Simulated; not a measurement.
Single-point calculation, with input and output: ScNi2Si2

ScNi2Si2 (I4/mmm, 5 atoms in the cell), computed with DFT, PBEsol, PAW, plane waves, scalar-relativistic.

The structure derives from an entry of the Crystallography Open Database. It belongs to a series of runs on one base structure; here: moments in random directions. Figures and captions count atoms from 1; the log counts them from 0 in places.

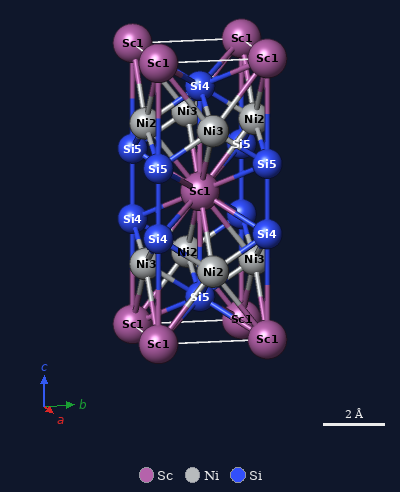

*The structure (ball-and-stick view of the cell 2 times as large as that of the calculation, set on its symmetry axes, seen slightly off an axis; atoms are numbered from 1 in the order of the input).*

## The input
```yaml
crystal:
  lattice:
    - [-1.86, 1.86, 4.75]
    - [1.86, -1.86, 4.75]
    - [1.86, 1.86, -4.75]
  atoms:
    - { symbol: Sc, position: [0.0, 0.0, 0.0] }
    - { symbol: Ni, position: [0.75, 0.25, 0.5], spin: 2.0, spin_axis: [0.318, -1.93, 0.415] }
    - { symbol: Ni, position: [0.25, 0.75, 0.5], spin: 2.0, spin_axis: [1.114, -0.852, -1.426] }
    - { symbol: Si, position: [0.375, 0.375, 0.0] }
    - { symbol: Si, position: [0.625, 0.625, 0.0] }
hamiltonian:
  xc: pbesol
  pseudopotentials: { kind: paw }
  noncollinear_xc: multicollinear
basis:
  ecutwfc: 420
kpoints:
  mp_grid: { grid: [4, 4, 5] }
scf:
  occupations: { method: fermi_dirac, width: 0.1 }
  lower_state_search: "off"
  max_iter: 150
output:
  forces: true
  stress: true
magnetization:
  noncollinear: true
```

Launched with:
```bash
dft run input.yaml --threads 4 --pin off --max-ram 9216MiB --backend cpu --events-out ev --progress --plain --runs-dir out
```

## Output
```
Warning: crystal.symmetry: narrowed to the stabiliser of the k-point mesh — unitary ops 16 → 4, anti-unitary 16 → 4; excluded 24 operations that carry a point of the 4×4×5 mesh (shift [0, 0, 0]) off the mesh (the run samples exactly the mesh kpoints.mp_grid names, as under crystal.symmetry.detect: false, and its converged state has the mesh's symmetry, not the crystal's; ε∞, the Born charges and the force constants of a linear response (`dielectric:` by the response, `phonons.method: dfpt`) are averaged over those of the crystal's operations that the state keeps within a tolerance, where `mesh_tensors`, `unaveraged_element` or `gamma_mean_max_change_ev_ang2` stands beside them; a row that `dielectric.field_direction` solves alone is averaged likewise, with nothing beside; a Γ-centred mesh of equal divisions is mapped onto itself by every operation and keeps the whole group, as does a half-shifted one under kpoints.further_shifts: images)
basis.fft_grid_basis auto: the FFT boxes are laid along the combinations [[1, 0, 1], [0, 1, 1], [0, 0, 1]] of the cell's own vectors, 3.720, 3.720 and 5.430 Å long. The dense box has 25×25×40 points. Along the cell's own vectors, as sized, it would have 40×40×40, 2.56 times as many. [...]
Engine: dft, x86_64-unknown-linux-gnu
Pseudopotentials: kind: paw
Pseudopotential: Sc, paw, valence charge 11, recommended cutoff 420 eV (normal), Sc.paw
Pseudopotential: Ni, paw, valence charge 18, recommended cutoff 420 eV (normal), Ni.paw
Pseudopotential: Si, paw, valence charge 4, recommended cutoff 420 eV (normal), Si.paw
Functional definition: PBEsol
  exchange = pbesol_x
  correlation = pbesol_c
Crystal: 5 atoms, lattice volume = 65.732 Å³
Basis set: ecut = 420 eV, 1283 PW (Γ), FFT grids on a1+a3, a2+a3, a3, exchange–correlation on 50×50×80 points (8 copies of the dense FFT grid, shifted against one another)
Bands: 66, of which v1, the nominal top of the filled ones, is band 55 counted from 1 (54 counted from 0)
Symmetry: 4 space group operations + 4 with time reversal
Moments: of one size on atoms that these operations exchange, one fixing the others by the rotation that the starting moments gave each, and all in one plane where the starting moments lie in one or along one axis (crystal.symmetry.detect: false holds none)
k-points: 27 of 80
Non-local potential: Sc, projectors of the file, l = 0: 3, l = 1: 2, l = 2: 3, l = 3: 1
Non-local potential: Ni, projectors of the file, l = 0: 3, l = 1: 2, l = 2: 3, l = 3: 1
Non-local potential: Si, projectors of the file, l = 0: 2, l = 1: 2, l = 2: 2
PAW form: soft (Blöchl's): semilocal exchange-correlation on the pseudo side does not see the compensation charge
PAW frozen core: Sc, regenerated for the run's functional, and the local potential with it (the file was generated under x = pbe(κ = 0.804, μ = 0.2195149727645171), c = pbe(β = 0.06672455060314922))
PAW frozen core: Ni, regenerated for the run's functional, and the local potential with it (the file was generated under x = pbe(κ = 0.804, μ = 0.2195149727645171), c = pbe(β = 0.06672455060314922))
PAW frozen core: Si, regenerated for the run's functional, and the local potential with it (the file was generated under x = pbe(κ = 0.804, μ = 0.2195149727645171), c = pbe(β = 0.06672455060314922))
PAW one-centre angular grid: Sc, 590 points (default); XC on 64 Gauss nodes
PAW one-centre angular grid: Ni, 590 points (default); XC on 64 Gauss nodes
PAW one-centre angular grid: Si, 110 points (default); XC on 64 Gauss nodes
Initial density: superposition of atomic densities (chi_scale 0.1, normalization cell, long waves kept (reshape's long-wave potential 0.00 eV rms))
Starting moments: Σ|m| = 4 μB on 2 of 5 sites
Initial wavefunctions: pseudopotential atomic-orbital guess
Functional: x = pbesol(κ = 0.804, μ = 0.12345679012345678), c = pbesol(β = 0.046)
SCF iter   1: F=—  HF=-14967.846077 eV  |F-HF|=—  |Δ(HF+E_count)|=         —  Δρ=1.36e-1  dr2=2.08e0  dr2_m=5.36e0  ethr=3.10e-3  |M|=1.19e0 ∫|m|=1.60e0 μB  |m|>n=0.0e0 m-floor=0.0e0 τ_xc=3.4e-3 mc-row=0.0e0  β_m=0.30  ⟨swp⟩=5.7  Hψ=6436  notcnv=0  defer=6
preconditioner: auto → Kerker (q_TF=auto, 2.648 Å⁻¹)  [metal: Δε(μ)=0.057 eV  Ē_g=10.145 eV  σ=0.100 eV  W_gap=0.14  n_scr=24 (ndim 8)  ℏωp=27.9 eV  f_vac=0.000  D(μ)=2.27/eV (n_scr^D=14)]
spin=Noncollinear: Kerker preconditioning applied to the charge; magnetization (m_x, m_y, m_z) channels mix plain (no charge-response kernel on spin).
SCF iter   2: F=—  HF=-14968.025401 eV  |F-HF|=—  |Δ(HF+E_count)|=   1.79e-1  Δρ=1.29e-1  dr2=1.78e0  dr2_m=4.63e0  ethr=3.10e-3  |M|=8.70e-1 ∫|m|=1.12e0 μB  |m|>n=0.0e0 m-floor=0.0e0 τ_xc=2.8e-3 mc-row=0.0e0  β_m=0.30  ⟨swp⟩=2.2  Hψ=2995  notcnv=0  defer=22
SCF iter   3: F=—  HF=-14968.202485 eV  |F-HF|=—  |Δ(HF+E_count)|=   1.77e-1  Δρ=9.50e-2  dr2=4.83e-1  dr2_m=2.54e0  ethr=3.10e-3  |M|=8.30e-1 ∫|m|=1.06e0 μB  |m|>n=0.0e0 m-floor=0.0e0 τ_xc=2.2e-3 mc-row=0.0e0  β_m=0.30  ⟨swp⟩=2.3  Hψ=2084  notcnv=0  defer=22
SCF iter   4: F=—  HF=-14968.315384 eV  |F-HF|=—  |Δ(HF+E_count)|=   1.13e-1  Δρ=7.29e-2  dr2=1.04e-1  dr2_m=1.50e0  ethr=8.78e-4  |M|=7.60e-1 ∫|m|=9.66e-1 μB  |m|>n=0.0e0 m-floor=0.0e0 τ_xc=1.8e-3 mc-row=0.0e0  β_m=0.30  ⟨swp⟩=3.0  Hψ=3313  notcnv=0  defer=33
SCF iter   5: F=—  HF=-14968.408118 eV  |F-HF|=—  |Δ(HF+E_count)|=   9.27e-2  Δρ=6.45e-2  dr2=1.93e-1  dr2_m=1.14e0  ethr=1.89e-4  |M|=6.08e-1 ∫|m|=7.73e-1 μB  |m|>n=0.0e0 m-floor=0.0e0 τ_xc=1.5e-3 mc-row=0.0e0  β_m=0.30  ⟨swp⟩=2.7  Hψ=3301  notcnv=0  defer=33
SCF iter   6: F=—  HF=-14968.453502 eV  |F-HF|=—  |Δ(HF+E_count)|=   4.54e-2  Δρ=5.01e-2  dr2=3.06e-3  dr2_m=6.89e-1  ethr=1.89e-4  |M|=5.53e-1 ∫|m|=6.97e-1 μB  |m|>n=0.0e0 m-floor=0.0e0 τ_xc=1.1e-3 mc-row=0.0e0  β_m=0.30  ⟨swp⟩=2.1  Hψ=2780  notcnv=0  defer=33
SCF iter   7: F=—  HF=-14968.495289 eV  |F-HF|=—  |Δ(HF+E_count)|=   4.18e-2  Δρ=4.13e-2  dr2=1.81e-3  dr2_m=4.61e-1  ethr=5.56e-6  |M|=4.81e-1 ∫|m|=6.04e-1 μB  |m|>n=0.0e0 m-floor=0.0e0 τ_xc=8.5e-4 mc-row=0.0e0  β_m=0.30  ⟨swp⟩=2.0  Hψ=2643  notcnv=0  defer=32
SCF iter   8: F=—  HF=-14968.523286 eV  |F-HF|=—  |Δ(HF+E_count)|=   2.80e-2  Δρ=3.35e-2  dr2=3.84e-3  dr2_m=3.02e-1  ethr=3.29e-6  |M|=4.27e-1 ∫|m|=5.32e-1 μB  |m|>n=0.0e0 m-floor=0.0e0 τ_xc=6.4e-4 mc-row=0.0e0  β_m=0.30  ⟨swp⟩=2.0  Hψ=3284  notcnv=0  defer=32
SCF iter   9: F=—  HF=-14968.541145 eV  |F-HF|=—  |Δ(HF+E_count)|=   1.79e-2  Δρ=2.86e-2  dr2=3.02e-4  dr2_m=2.15e-1  ethr=3.29e-6  |M|=3.66e-1 ∫|m|=4.55e-1 μB  |m|>n=0.0e0 m-floor=0.0e0 τ_xc=4.8e-4 mc-row=0.0e0  β_m=0.30  ⟨swp⟩=2.0  Hψ=2539  notcnv=0  defer=32
Mixer restart at iter 9: flushing history
spin-set hold released at iteration 9 (site moments contracting): the magnetisation degrees of freedom join the quasi-Newton model from the next iteration; the mixer history was flushed
SCF iter  10: F=—  HF=-14968.553890 eV  |F-HF|=—  |Δ(HF+E_count)|=   1.27e-2  Δρ=2.39e-2  dr2=8.08e-5  dr2_m=1.48e-1  ethr=5.49e-7  |M|=3.18e-1 ∫|m|=3.94e-1 μB  |m|>n=0.0e0 m-floor=0.0e0 τ_xc=3.6e-4 mc-row=0.0e0  β_m=0.44  ⟨swp⟩=2.1  Hψ=3355  notcnv=0  defer=32
SCF iter  11: F=—  HF=-14968.581741 eV  |F-HF|=—  |Δ(HF+E_count)|=   2.79e-2  Δρ=8.95e-3  dr2=1.31e-2  dr2_m=1.99e-2  ethr=1.47e-7  |M|=1.35e-1 ∫|m|=1.66e-1 μB  |m|>n=0.0e0 m-floor=0.0e0 τ_xc=6.9e-5 mc-row=0.0e0  β_m=0.49  ⟨swp⟩=3.1  Hψ=4442  notcnv=0  defer=31
SCF iter  12: F=—  HF=-14968.584724 eV  |F-HF|=—  |Δ(HF+E_count)|=   2.98e-3  Δρ=2.08e-3  dr2=1.93e-3  dr2_m=6.71e-4  ethr=1.47e-7  |M|=4.54e-2 ∫|m|=5.66e-2 μB  |m|>n=0.0e0 m-floor=0.0e0 τ_xc=4.2e-5 mc-row=0.0e0  β_m=0.61  ⟨swp⟩=3.0  Hψ=4315  notcnv=0  defer=32
SCF iter  13: F=—  HF=-14968.584932 eV  |F-HF|=—  |Δ(HF+E_count)|=   2.08e-4  Δρ=1.01e-3  dr2=5.87e-5  dr2_m=2.42e-4  ethr=1.47e-7  |M|=2.68e-2 ∫|m|=3.32e-2 μB  |m|>n=0.0e0 m-floor=0.0e0 τ_xc=2.4e-5 mc-row=0.0e0  β_m=0.64  ⟨swp⟩=2.3  Hψ=3376  notcnv=0  defer=31
SCF iter  14: F=—  HF=-14968.585127 eV  |F-HF|=—  |Δ(HF+E_count)|=   1.95e-4  Δρ=3.17e-4  dr2=3.82e-5  dr2_m=3.13e-5  ethr=1.07e-7  |M|=6.96e-3 ∫|m|=9.06e-3 μB  |m|>n=0.0e0 m-floor=0.0e0 τ_xc=4.1e-6 mc-row=0.0e0  β_m=0.82  ⟨swp⟩=2.0  Hψ=2873  notcnv=0  defer=31
SCF iter  15: F=—  HF=-14968.585169 eV  |F-HF|=—  |Δ(HF+E_count)|=   4.29e-5  Δρ=8.06e-5  dr2=2.70e-6  dr2_m=1.90e-6  ethr=6.94e-8  |M|=1.73e-3 ∫|m|=2.04e-3 μB  |m|>n=0.0e0 m-floor=0.0e0 τ_xc=2.6e-7 mc-row=0.0e0  β_m=0.64  ⟨swp⟩=2.0  Hψ=2579  notcnv=0  defer=31
SCF iter  16: F=—  HF=-14968.585171 eV  |F-HF|=—  |Δ(HF+E_count)|=   1.53e-6  Δρ=3.22e-5  dr2=4.55e-7  dr2_m=1.96e-7  ethr=4.91e-9  |M|=7.00e-4 ∫|m|=7.70e-4 μB  |m|>n=0.0e0 m-floor=0.0e0 τ_xc=2.5e-8 mc-row=0.0e0  β_m=0.62  ⟨swp⟩=2.0  Hψ=2423  notcnv=0  defer=31
SCF iter  17: F=—  HF=-14968.585171 eV  |F-HF|=—  |Δ(HF+E_count)|=   1.99e-7  Δρ=2.06e-5  dr2=2.07e-7  dr2_m=1.35e-8  ethr=8.26e-10  |M|=4.17e-5 ∫|m|=1.07e-4 μB  |m|>n=0.0e0 m-floor=0.0e0 τ_xc=3.6e-9 mc-row=0.0e0  β_m=0.71  ⟨swp⟩=2.0  Hψ=2535  notcnv=0  defer=31
iter 18 did not close the SCF: its close was put off for a magnetic moment that had not settled (scf_convergence_deferred on its scf_iter line)
SCF iter  18: F=-14968.585171 eV  HF=-14968.585171 eV  |F-HF|=7.28e-11  |Δ(HF+E_count)|=  7.57e-10  Δρ=1.51e-6  dr2=9.86e-10  dr2_m=4.80e-10  ethr=1.82e-10  |M|=1.61e-5 ∫|m|=3.55e-5 μB  |m|>n=0.0e0 m-floor=0.0e0 τ_xc=3.9e-12 mc-row=0.0e0  β_m=0.86  ⟨swp⟩=3.7  Hψ=5197  notcnv=0
SCF iter  19: F=-14968.585171 eV  HF=-14968.585171 eV  |F-HF|=1.29e-9  |Δ(HF+E_count)|=  8.09e-10  Δρ=1.65e-6  dr2=1.41e-9  dr2_m=4.13e-11  ethr=1.79e-12  |M|=6.35e-6 ∫|m|=1.19e-5 μB  |m|>n=0.0e0 m-floor=0.0e0 τ_xc=3.6e-13 mc-row=0.0e0  ⟨swp⟩=2.0  Hψ=4570  notcnv=0
WARN: the starting moments were not kept: the SCF closed with an absolute magnetisation of 1.1e-5 μB, where they sum to 4 μB in size (2 sites). That is at most 0.1 of that sum. Measured as dr2_m measures the in/out step, that magnetisation stands 2.8e-11 eV from none, at or under the dr2_threshold of 1.0e-7 eV: it is no larger than a step whose dr2_m would equal this threshold. The system may hold no moment; this SCF shows only that its start led to no more than that. To try another start: raise the starting moments (crystal.atoms[].spin, magnetization.per_species, magnetization.initial_magnetization, or on a non-collinear deck that types none of these the spinor_matrix: blocks that start its atoms; where the total moment is fixed, keep their sum and leave initial_magnetization as it is; typed ones take the place of any that the run laid by itself, positive ones on a crystal's lanthanoids without a Hubbard term where scf.initial_density.shell_occupations: [] is typed) or, if the notice of its spin-set hold's release reads "site moments contracting" or "site moments show no strong build", lengthen the hold (scf.mixing.spin_hold: { on: { confirm: 4 } }). Each may lead to a state that holds a moment. A second SCF, from the converged charge density, with the starting moments and any scf.initial_density.shell_occupations laid on it anew, would have followed, and was not run: the deck does not ask for one (magnetization.retry_lost_moments is false, the default). To let it run, set magnetization.retry_lost_moments: true and run the deck again, where that key's refused combinations let it; where memory then withholds it, that run's warning says so.
SCF 1 converged in 19 iterations: F = -14968.585171 eV  dr2 = 1.41e-9
  greatest PAW one-centre occupation: 1.001 electrons in one spin orbital (limit 2), on the Ni atom at site 2 (counted from 0), in its partial waves of l = 1
```

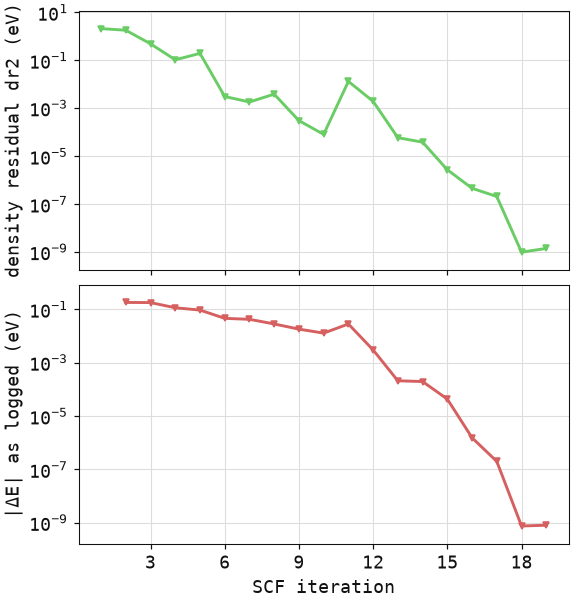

*Convergence of the self-consistent field: density residual dr2 and size of the energy change against the SCF iteration.*

The residual falls unevenly and jumps up by a factor of two or more 2 times on the way down.

```
SCF converged after 19 iterations
Magnetization: |M| = 0.0000 μB,  M = (-0.0000, +0.0000, +0.0000) μB
Absolute magnetization: 0.0000 μB (∫|m|, with the PAW one-centre terms)
  site 0: m = (-0.0000, +0.0000, +0.0000) μB, |m| = 0.0000 μB  (R = 1.19 Å)
  site 1: m = (-0.0000, +0.0000, +0.0000) μB, |m| = 0.0000 μB  (R = 0.91 Å)
  site 2: m = (-0.0000, +0.0000, +0.0000) μB, |m| = 0.0000 μB  (R = 0.91 Å)
  site 3: m = (+0.0000, -0.0000, -0.0000) μB, |m| = 0.0000 μB  (R = 0.91 Å)
  site 4: m = (+0.0000, -0.0000, -0.0000) μB, |m| = 0.0000 μB  (R = 0.91 Å)
Free energy (F): -14968.585171 eV
Harris-Foulkes:  -14968.585171 eV  (|F-HF|=1.29e-9)
Internal energy: -14968.472703 eV  (E = F + TS)
E sigma→0 (E₀):  -14968.528937 eV
Entropy (-TS):   -0.112468 eV (-22.494 meV/atom)
Fermi energy:    14.154082 eV
--- Per-component energies (eV) ---
  E_band       = -779.217246
  E_kinetic    = 924.385471
  E_local      = -10235.530401  (includes V_loc(G=0)·N_el)
  E_nonlocal   = 1405.522250
  E_hartree    = 4372.992763
  E_xc         = -390.257320
  E_vxc        = -452.158735  (∫ρ·V_xc dr)
  E_paw        = -5119.458951  (= ΣΔE_a)
  E_vpaw       = -1167.426903  (= ΣTr[D̂ρ^β])
  E_aug_tail   = 0.000885  (compensation charges beyond the density's cutoff)
  E_ewald      = -5926.714124
  E_core_change = 0.586724  (= ΣΔE_core)
  E_smearing   = -0.112468  (= −TS)
  E_closure    = 0.000000  (closes the sum)
  Σ components = -14968.585171   (vs F -14968.585171, Δ=0.00e0)
--- Forces (eV/Å), atoms counted from 1 ---
  atom   1  Sc     0.00000000     0.00000000     0.00000000
  atom   2  Ni    -0.00484518     0.00484518     0.00000000
  atom   3  Ni     0.00484518    -0.00484518     0.00000000
  atom   4  Si     0.00913326     0.00913326     1.14686522
  atom   5  Si    -0.00913326    -0.00913326    -1.14686522
  max |Σ_I F_I| component: 0.00e0 eV/Å
--- Stress (GPa, compression-positive) ---
        7.531588       0.099209      -0.046375
        0.099209       7.531588      -0.046375
       -0.046375      -0.046375       3.453988
  P = ⅓ Tr σ = 6.1724 GPa (61.724 kbar)
```

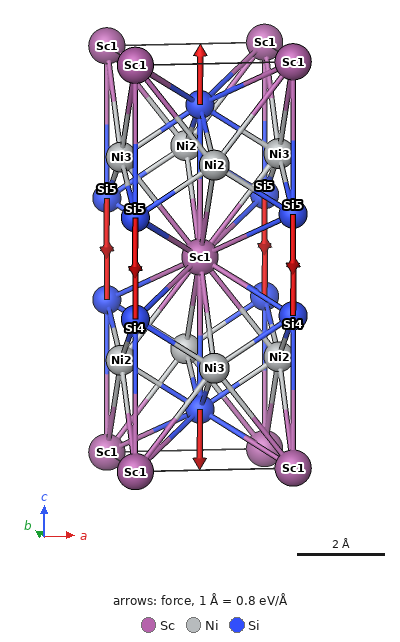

*Forces on the atoms as red arrows (ball-and-stick view of the cell 2 times as large as that of the calculation, set on its symmetry axes, seen slightly off an axis; atoms are numbered from 1 in the order of the input); the smallest are left out.*

The largest act on Si4, Si5 (1.15 eV/Å). The geometry is not a stationary point of this energy.

## Summary

| quantity | value |
| --- | --- |
| outcome | converged |
| space group (tolerance 0.01 Å) | I4/mmm (139) |
| electrons treated | 55 |
| free energy | −14968.5852 eV |
| Fermi energy | 14.154 eV |
| net moment of the cell | 0.00 μB |
| integrated absolute moment | 0.00 μB |
| pressure | 6.17 GPa |
| largest force (length of the vector) | 1.147 eV/Å |
| hardware | 4 threads of Intel Xeon (Granite Rapids), 64 GiB of memory available, shared host |
| wall time | 7.7 s (CPU time 29 s) |
| peak memory | 0.68 GiB |

## Notes

The program warns: some starting moments were not kept; the k-point mesh lowers the symmetry that the run can use.
